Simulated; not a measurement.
## CH4OSi2: geometry relaxation

System: CH4OSi2.
Method: RKS PBE0-D4/def2-TZVP.

Figures and captions count atoms from 1; the log counts them from 0 in places.

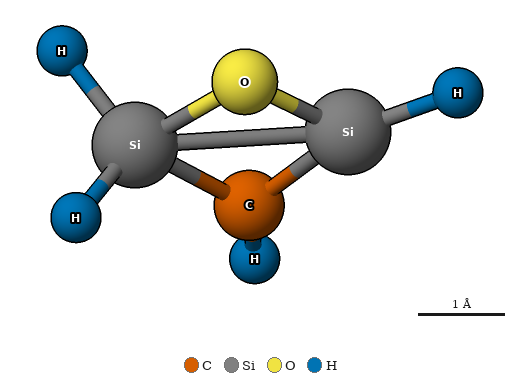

Fig. 1: The input geometry (ball-and-stick view, seen at a tilt). Bond lengths as drawn: C–H 1.07 Å, C–Si 1.78 to 1.88 Å, H–Si 1.45 to 1.46 Å, O–Si 1.64 to 1.72 Å and Si–Si 2.50 Å.

## Input
```yaml
crystal:
  periodic: [false, false, false]
  atoms:
    - {symbol: C, position_ang: [-0.596160, 0.756270, -0.696050]}
    - {symbol: Si, position_ang: [0.382160, 1.142340, 0.738710]}
    - {symbol: O, position_ang: [0.762040, -0.439770, 0.979210]}
    - {symbol: Si, position_ang: [-0.127180, -1.038500, -0.364890]}
    - {symbol: H, position_ang: [-1.179480, 1.312330, -1.403720]}
    - {symbol: H, position_ang: [1.001730, 1.966960, 1.751330]}
    - {symbol: H, position_ang: [0.851400, -1.724280, -1.202640]}
    - {symbol: H, position_ang: [-1.094500, -1.975360, 0.198040]}
basis:
  gaussian: {orbitals: def2-TZVP}
hamiltonian: {xc: pbe0, dispersion: d4}
relax: {f_tol: 0.005, max_steps: 200}
```

Launched with:
```bash
dft run in.yaml --threads 2 --pin off --events-out ev --progress --plain --max-ram 4352MiB
```

## Log
```
Functional definition: PBE0
  name "PBE0"
  cite "Adamo & Barone, J. Chem. Phys. 110, 6158 (1999) doi:10.1063/1.478522"
  cite "Perdew, Burke & Ernzerhof, Phys. Rev. Lett. 77, 3865 (1996) doi:10.1103/PhysRevLett.77.3865"
  parent pbe
  parameter a = 0.25
  parameter kappa = 0.804
  parameter beta = 0.06672455060314922
  exchange = (1 - a)*pbe_x(kappa = kappa, mu = beta*pi^2/3) + a*exact_x
  correlation = pbe_c(beta = beta)
1043 factors; their error is unknown
mean field evaluation 1: about -18883.8714 eV, gradient 7.4e1 eV
mean field evaluation 2: about -18848.8320 eV, gradient 1.3e2 eV
mean field evaluation 4: about -18895.1048 eV, gradient 1.6e1 eV
mean field evaluation 8: about -18895.7355 eV, gradient 1.7e-1 eV
mean field evaluation 16: about -18895.8054 eV, gradient 9.5e-5 eV
mean field -18895.80538762 eV, -694.4080399580 hartree, gradient 9.3e-6 eV, S^2 0.000000; 0 other end points of the search recorded, 0 dependent functions left out
the calculation of the forces begins
reference -18895.80541877 eV, -694.4080411028 hartree; 23, 23 occupied and 137, 137 virtual orbitals, 1043 factors
relax step   1: F+E_penalty+E_count = -18895.96547654 eV  Δ(F+E_penalty+E_count) = +0.000e0 eV  max|allowed force component| = 2.326e0 eV/Å  Δτ_max = 0.0000 Å  (28 SCF iters, accepted)
these checks for a lower state are left out or cut short: starts, cluster_reference, orbital_swaps, neighbouring_geometries, increment
1043 factors; their error is unknown
mean field -18896.08653375 eV, -694.4183718880 hartree, gradient 2.0e-5 eV, S^2 0.000000; 0 other end points of the search recorded, 0 dependent functions left out
the calculation of the forces begins
reference -18896.08656483 eV, -694.4183730299 hartree; 23, 23 occupied and 137, 137 virtual orbitals, 1043 factors
relax step   2: F+E_penalty+E_count = -18896.24611671 eV  Δ(F+E_penalty+E_count) = -2.806e-1 eV  max|allowed force component| = 1.066e0 eV/Å  Δτ_max = 0.0941 Å  (31 SCF iters, accepted)
these checks for a lower state are left out or cut short: starts, cluster_reference, orbital_swaps, neighbouring_geometries, increment
1043 factors; their error is unknown
mean field evaluation 32: about -18896.1384 eV, gradient 2.6e-5 eV
mean field -18896.13838657 eV, -694.4202774439 hartree, gradient 2.6e-5 eV, S^2 0.000000; 0 other end points of the search recorded, 0 dependent functions left out
the calculation of the forces begins
reference -18896.13841763 eV, -694.4202785854 hartree; 23, 23 occupied and 137, 137 virtual orbitals, 1043 factors
relax step   3: F+E_penalty+E_count = -18896.29848608 eV  Δ(F+E_penalty+E_count) = -5.237e-2 eV  max|allowed force component| = 8.189e-1 eV/Å  Δτ_max = 0.0996 Å  (31 SCF iters, accepted)
these checks for a lower state are left out or cut short: starts, cluster_reference, orbital_swaps, neighbouring_geometries, increment
1043 factors; their error is unknown
mean field -18896.15122650 eV, -694.4207493025 hartree, gradient 1.4e-5 eV, S^2 0.000000; 0 other end points of the search recorded, 0 dependent functions left out
the calculation of the forces begins
reference -18896.15125759 eV, -694.4207504450 hartree; 23, 23 occupied and 137, 137 virtual orbitals, 1043 factors
relax step   4: F+E_penalty+E_count = -18896.31117761 eV  Δ(F+E_penalty+E_count) = -1.269e-2 eV  max|allowed force component| = 1.094e-1 eV/Å  Δτ_max = 0.0142 Å  (32 SCF iters, accepted)
these checks for a lower state are left out or cut short: starts, cluster_reference, orbital_swaps, neighbouring_geometries, increment
1043 factors; their error is unknown
mean field -18896.15234638 eV, -694.4207904573 hartree, gradient 1.4e-5 eV, S^2 0.000000; 0 other end points of the search recorded, 0 dependent functions left out
the calculation of the forces begins
reference -18896.15237749 eV, -694.4207916007 hartree; 23, 23 occupied and 137, 137 virtual orbitals, 1043 factors
relax step   5: F+E_penalty+E_count = -18896.31228850 eV  Δ(F+E_penalty+E_count) = -1.111e-3 eV  max|allowed force component| = 7.989e-2 eV/Å  Δτ_max = 0.0058 Å  (32 SCF iters, accepted)
these checks for a lower state are left out or cut short: starts, cluster_reference, orbital_swaps, neighbouring_geometries, increment
1043 factors; their error is unknown
mean field -18896.15284661 eV, -694.4208088404 hartree, gradient 1.4e-5 eV, S^2 0.000000; 0 other end points of the search recorded, 0 dependent functions left out
the calculation of the forces begins
reference -18896.15287773 eV, -694.4208099841 hartree; 23, 23 occupied and 137, 137 virtual orbitals, 1043 factors
relax step   6: F+E_penalty+E_count = -18896.31279075 eV  Δ(F+E_penalty+E_count) = -5.022e-4 eV  max|allowed force component| = 4.459e-2 eV/Å  Δτ_max = 0.0075 Å  (32 SCF iters, accepted)
these checks for a lower state are left out or cut short: starts, cluster_reference, orbital_swaps, neighbouring_geometries, increment
1043 factors; their error is unknown
mean field -18896.15292388 eV, -694.4208116800 hartree, gradient 1.5e-5 eV, S^2 0.000000; 0 other end points of the search recorded, 0 dependent functions left out
the calculation of the forces begins
reference -18896.15295500 eV, -694.4208128238 hartree; 23, 23 occupied and 137, 137 virtual orbitals, 1043 factors
relax step   7: F+E_penalty+E_count = -18896.31287328 eV  Δ(F+E_penalty+E_count) = -8.253e-5 eV  max|allowed force component| = 2.001e-2 eV/Å  Δτ_max = 0.0019 Å  (25 SCF iters, accepted)
these checks for a lower state are left out or cut short: starts, cluster_reference, orbital_swaps, neighbouring_geometries, increment
1043 factors; their error is unknown
mean field evaluation 64: about -18896.1529 eV, gradient 1.0e-5 eV
mean field -18896.15294364 eV, -694.4208124064 hartree, gradient 1.0e-5 eV, S^2 0.000000; 0 other end points of the search recorded, 0 dependent functions left out
the calculation of the forces begins
reference -18896.15297477 eV, -694.4208135502 hartree; 23, 23 occupied and 137, 137 virtual orbitals, 1043 factors
relax step   8: F+E_penalty+E_count = -18896.31288964 eV  Δ(F+E_penalty+E_count) = -1.636e-5 eV  max|allowed force component| = 5.080e-3 eV/Å  Δτ_max = 0.0017 Å  (25 SCF iters, accepted)
these checks for a lower state are left out or cut short: starts, cluster_reference, orbital_swaps, neighbouring_geometries, increment
1043 factors; their error is unknown
mean field -18896.15294676 eV, -694.4208125208 hartree, gradient 7.7e-5 eV, S^2 0.000000; 0 other end points of the search recorded, 0 dependent functions left out
the calculation of the forces begins
reference -18896.15297788 eV, -694.4208136646 hartree; 23, 23 occupied and 137, 137 virtual orbitals, 1043 factors
relax step   9: F+E_penalty+E_count = -18896.31289261 eV  Δ(F+E_penalty+E_count) = -2.966e-6 eV  max|allowed force component| = 1.537e-3 eV/Å  Δτ_max = 0.0007 Å  (20 SCF iters, accepted)
```

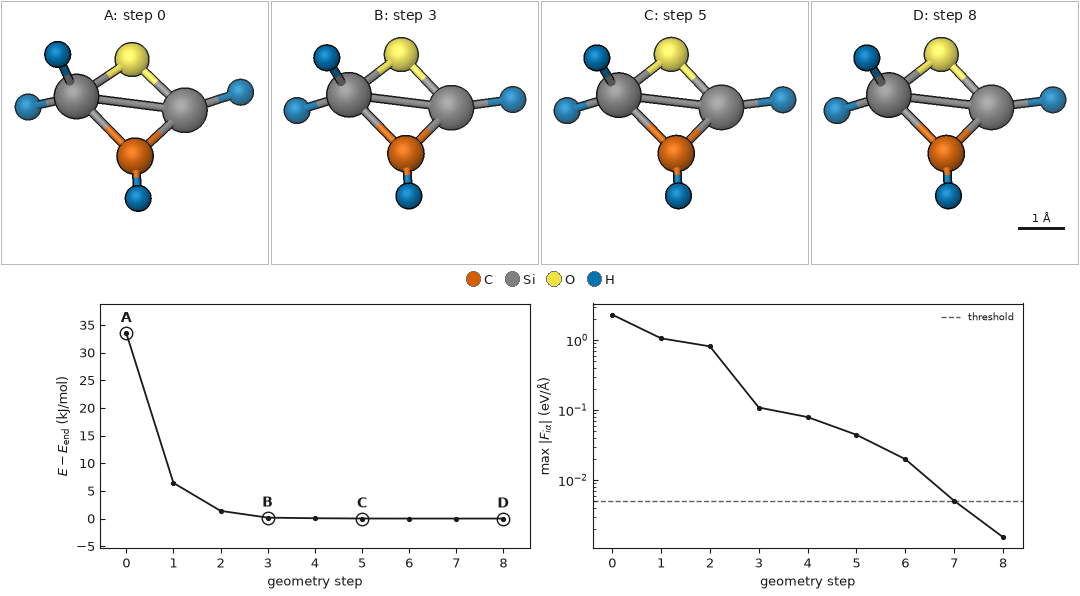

Fig. 2: Frames of the relaxation (ball-and-stick view, seen at a tilt) above the curves, on which the letters mark them (the first geometry is step 0 here and step 1 in the log).

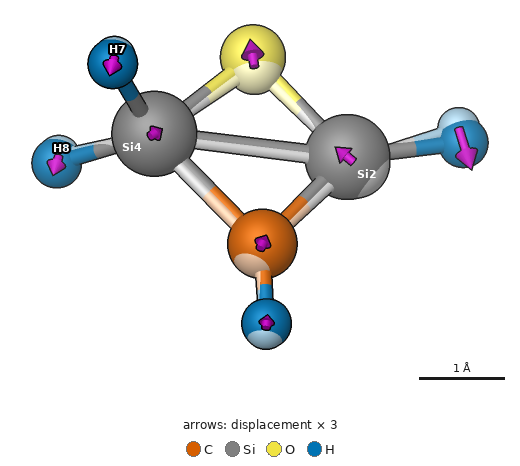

Fig. 3: Start (faint) and end (solid) with the displacements as pink arrows, magnified 3 times (ball-and-stick view, seen at a tilt). The two geometries are laid on each other by the best rigid fit. The atom that moves furthest after the best rigid fit is H6 (0.19 Å). By element the largest moves are H 0.19 Å, O 0.13 Å, Si 0.10 Å, C 0.08 Å. Distances before and after: Si2–Si4 2.497 → 2.362 Å, C1–Si2 1.779 → 1.702 Å, C1–Si4 1.884 → 1.847 Å, Si2–H6 1.445 → 1.478 Å. Among the angles that change: C1–Si2–H6 157.6° → 144.1°, Si4–Si2–H6 153.6° → 165.0°, O3–Si2–H6 110.3° → 118.1°. After 8 geometry steps the energy has fallen by 33.5 kJ/mol. The largest force component goes from 2.3 to 0.0015 eV/Å. (Atoms are counted from 1 in the order of the input.)

```
1043 factors; their error is unknown
mean field -18896.15294676 eV, -694.4208125208 hartree, gradient 7.7e-5 eV, S^2 0.000000; 1 other end points of the search recorded, 0 dependent functions left out
the calculation of the forces begins
reference -18896.15297788 eV, -694.4208136646 hartree; 23, 23 occupied and 137, 137 virtual orbitals, 1043 factors
Total energy: -18896.31292373 eV, -694.4266915663 hartree
Atom 0 at    -0.552067     0.747897    -0.633142 Å, force    -0.000023    -0.000582    -0.000195 eV/Å
Atom 1 at     0.400801     1.043532     0.746082 Å, force     0.000272     0.000391     0.000256 eV/Å
Atom 2 at     0.829377    -0.514780     1.061092 Å, force    -0.000126    -0.000454    -0.000216 eV/Å
Atom 3 at    -0.091334    -1.011046    -0.309596 Å, force    -0.000026     0.001537     0.000431 eV/Å
Atom 4 at    -1.140622     1.287619    -1.354664 Å, force     0.000050    -0.000353     0.000049 eV/Å
Atom 5 at     0.909777     2.100537     1.645006 Å, force    -0.000136    -0.000288    -0.000155 eV/Å
Atom 6 at     0.798020    -1.700272    -1.278815 Å, force    -0.000078    -0.000126    -0.000043 eV/Å
Atom 7 at    -1.153942    -1.953496     0.124027 Å, force     0.000067    -0.000124    -0.000127 eV/Å
Dipole moment:    -0.002307     0.318491     0.054280 e Å
```

## Trajectory as extended XYZ (Å, eV, eV/Å), 9 frames, from step=1 to step=9
```
8
Properties=species:S:1:pos:R:3:forces:R:3 step=1 energy=-18895.96548
C    -0.5962    0.7563   -0.6960    0.6584   0.3093   0.9864
Si    0.3822    1.1423    0.7387   -1.1988  -2.3265  -2.0987
O     0.7620   -0.4398    0.9792    0.4885  -0.4086   0.6087
Si   -0.1272   -1.0385   -0.3649    0.5016   2.0318   1.0641
H    -1.1795    1.3123   -1.4037   -0.1255   0.1122  -0.1567
H     1.0017    1.9670    1.7513    0.0712   0.8118   0.2462
H     0.8514   -1.7243   -1.2026    0.0870  -0.2294  -0.5289
H    -1.0945   -1.9754    0.1980   -0.4825  -0.3006  -0.1210
8
Properties=species:S:1:pos:R:3:forces:R:3 step=2 energy=-18896.24612
C    -0.5827    0.7438   -0.6778    0.7501   0.1106   1.0662
Si    0.3889    1.0870    0.7366   -0.6104  -0.7634  -0.9828
O     0.8130   -0.4752    1.0461    0.0358  -0.1599   0.0131
Si   -0.0893   -1.0221   -0.3095   -0.0449   0.6588   0.0695
H    -1.1682    1.3020   -1.3892   -0.0012  -0.0588  -0.0166
H     0.9616    2.0395    1.7067   -0.0993   0.2593  -0.0924
H     0.8167   -1.7110   -1.2596   -0.0025  -0.0222  -0.0368
H    -1.1399   -1.9640    0.1465   -0.0276  -0.0243  -0.0202
8
Properties=species:S:1:pos:R:3:forces:R:3 step=3 energy=-18896.29849
C    -0.5483    0.7367   -0.6308   -0.5054   0.2096  -0.6593
Si    0.3871    1.0480    0.7297    0.5848   0.1207   0.8189
O     0.8284   -0.5084    1.0576    0.0421   0.0233   0.0815
Si   -0.0868   -1.0133   -0.3032   -0.0375  -0.2295  -0.1108
H    -1.1312    1.2985   -1.3413   -0.0147  -0.1063  -0.0344
H     0.9093    2.0980    1.6455   -0.0909  -0.0778  -0.1381
H     0.7973   -1.7032   -1.2813   -0.0212   0.0250   0.0430
H    -1.1557   -1.9564    0.1238    0.0428   0.0351  -0.0007
8
Properties=species:S:1:pos:R:3:forces:R:3 step=4 energy=-18896.31118
C    -0.5555    0.7420   -0.6385    0.0034   0.0973   0.0162
Si    0.3964    1.0476    0.7390    0.0758  -0.0566   0.1094
O     0.8270   -0.5126    1.0606    0.0212   0.0798   0.0277
Si   -0.0873   -1.0126   -0.3049   -0.0796  -0.0711  -0.1074
H    -1.1408    1.2970   -1.3517   -0.0044  -0.0581  -0.0213
H     0.9133    2.0952    1.6480   -0.0291  -0.0006  -0.0423
H     0.7995   -1.7019   -1.2771    0.0032   0.0054   0.0123
H    -1.1525   -1.9548    0.1246    0.0095   0.0040   0.0054
8
Properties=species:S:1:pos:R:3:forces:R:3 step=5 energy=-18896.31229
C    -0.5535    0.7447   -0.6368    0.0264   0.0481   0.0550
Si    0.3975    1.0454    0.7443    0.0199  -0.0673  -0.0067
O     0.8303   -0.5147    1.0582    0.0052   0.0665   0.0444
Si   -0.0897   -1.0126   -0.3067   -0.0370  -0.0205  -0.0799
H    -1.1389    1.2944   -1.3535   -0.0098  -0.0318  -0.0122
H     0.9096    2.0985    1.6463   -0.0073   0.0058  -0.0065
H     0.7980   -1.7011   -1.2781   -0.0010  -0.0023   0.0029
H    -1.1532   -1.9545    0.1263    0.0037   0.0015   0.0029
8
Properties=species:S:1:pos:R:3:forces:R:3 step=6 energy=-18896.31279
C    -0.5523    0.7475   -0.6336    0.0076   0.0036   0.0113
Si    0.4005    1.0437    0.7456    0.0166  -0.0360   0.0168
O     0.8301   -0.5151    1.0618   -0.0358   0.0272  -0.0446
Si   -0.0922   -1.0106   -0.3108    0.0321   0.0018   0.0445
H    -1.1404    1.2871   -1.3546   -0.0121   0.0105  -0.0148
H     0.9097    2.0998    1.6453   -0.0022   0.0045  -0.0025
H     0.7982   -1.6996   -1.2785    0.0014  -0.0053  -0.0084
H    -1.1537   -1.9527    0.1248   -0.0076  -0.0064  -0.0023
8
Properties=species:S:1:pos:R:3:forces:R:3 step=7 energy=-18896.31287
C    -0.5522    0.7476   -0.6330    0.0067   0.0038   0.0052
Si    0.4015    1.0434    0.7460   -0.0170   0.0137  -0.0119
O     0.8284   -0.5145    1.0615    0.0158  -0.0200   0.0065
Si   -0.0911   -1.0111   -0.3098   -0.0092   0.0016   0.0005
H    -1.1408    1.2879   -1.3540   -0.0006   0.0003  -0.0038
H     0.9097    2.1008    1.6445    0.0024   0.0011   0.0025
H     0.7981   -1.7006   -1.2789    0.0023   0.0008   0.0007
H    -1.1537   -1.9535    0.1236   -0.0003  -0.0013   0.0003
8
Properties=species:S:1:pos:R:3:forces:R:3 step=8 energy=-18896.31289
C    -0.5519    0.7478   -0.6332   -0.0013   0.0019   0.0010
Si    0.4006    1.0434    0.7462    0.0019   0.0051  -0.0014
O     0.8299   -0.5147    1.0607   -0.0024  -0.0034   0.0027
Si   -0.0915   -1.0110   -0.3095    0.0031  -0.0024  -0.0032
H    -1.1403    1.2879   -1.3547   -0.0008  -0.0015   0.0004
H     0.9094    2.1006    1.6451   -0.0002  -0.0010  -0.0001
H     0.7977   -1.7004   -1.2788   -0.0003   0.0002  -0.0001
H    -1.1539   -1.9537    0.1242    0.0001   0.0012   0.0008
8
Properties=species:S:1:pos:R:3:forces:R:3 step=9 energy=-18896.31289
C    -0.5521    0.7479   -0.6331    0.0000  -0.0006  -0.0002
Si    0.4008    1.0435    0.7461    0.0003   0.0004   0.0003
O     0.8294   -0.5148    1.0611   -0.0001  -0.0005  -0.0002
Si   -0.0913   -1.0110   -0.3096    0.0000   0.0015   0.0004
H    -1.1406    1.2876   -1.3547    0.0001  -0.0004   0.0000
H     0.9098    2.1005    1.6450   -0.0001  -0.0003  -0.0002
H     0.7980   -1.7003   -1.2788   -0.0001  -0.0001   0.0000
H    -1.1539   -1.9535    0.1240    0.0001  -0.0001  -0.0001
```

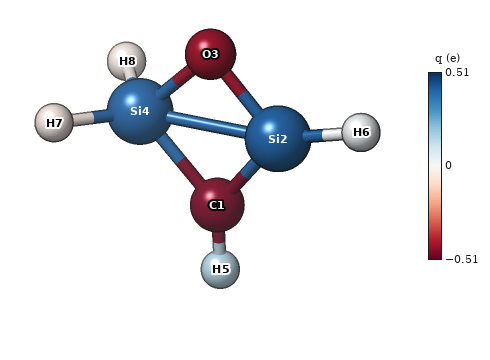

Fig. 4: Mulliken charges, as the colour of each atom (ball-and-stick view, seen at a tilt; atoms are numbered from 1 in the order of the input). By element: C −0.48, Si +0.41 to +0.42, O −0.44 and H −0.04 to +0.15 e.

## Key numbers

```json
{"quantity": "outcome", "value": "converged"}
{"quantity": "total energy", "value": "−18896.3129 eV"}
{"quantity": "mean-field energy", "value": "−18896.1530 eV"}
{"quantity": "dispersion energy", "value": "−0.1599 eV"}
{"quantity": "SCF solution under orbital rotations", "value": "stable"}
{"quantity": "largest force (length of the vector) at the end", "value": "0.002 eV/Å"}
{"quantity": "dipole moment", "value": "1.55 D"}
{"quantity": "hardware", "value": "2 threads of Arm Neoverse V2, 23 GiB of memory available, shared host"}
{"quantity": "wall time", "value": "31 s (CPU time 59 s)"}
{"quantity": "peak memory", "value": "0.33 GiB"}
```
